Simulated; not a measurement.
# Band structure of GeS

Four layers of GeS; a = 3.577 Å and b = 4.580 Å in the plane. The plot shows bands computed with r²SCAN (a plane-wave cutoff of 500 eV and 8 × 6 × 1 k-points). Dots are the computed points. Zero is the top of the valence band.

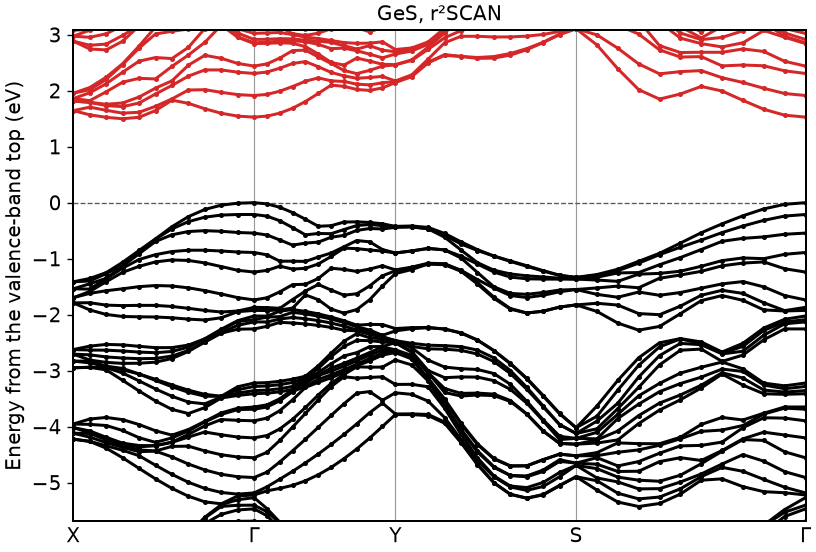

Along this path the valence-band top lies at Γ and the conduction-band bottom between X and Γ (about 27 % of the way from X). That makes an indirect gap of 1.50 eV. Vertical transitions start at 1.53 eV, at Γ. The run leaves out spin–orbit coupling, which splits some of these bands by up to a few tenths of an eV.

| point | highest filled (eV) | lowest empty (eV) | difference (eV) |
| --- | --- | --- | --- |
| X | −1.41 | 1.65 | 3.06 |
| Γ | 0.00 | 1.53 | 1.53 |
| Y | −0.42 | 2.15 | 2.57 |
| S | −1.33 | 3.11 | 4.44 |

Some of these levels lie outside the frame of the plot.

The run (SCF and bands, r2SCAN, GeS, 16 atoms, k-mesh 8×6×1, cutoff 500 eV) took 2.2 min on 4 threads of Arm Neoverse V1, shared host.
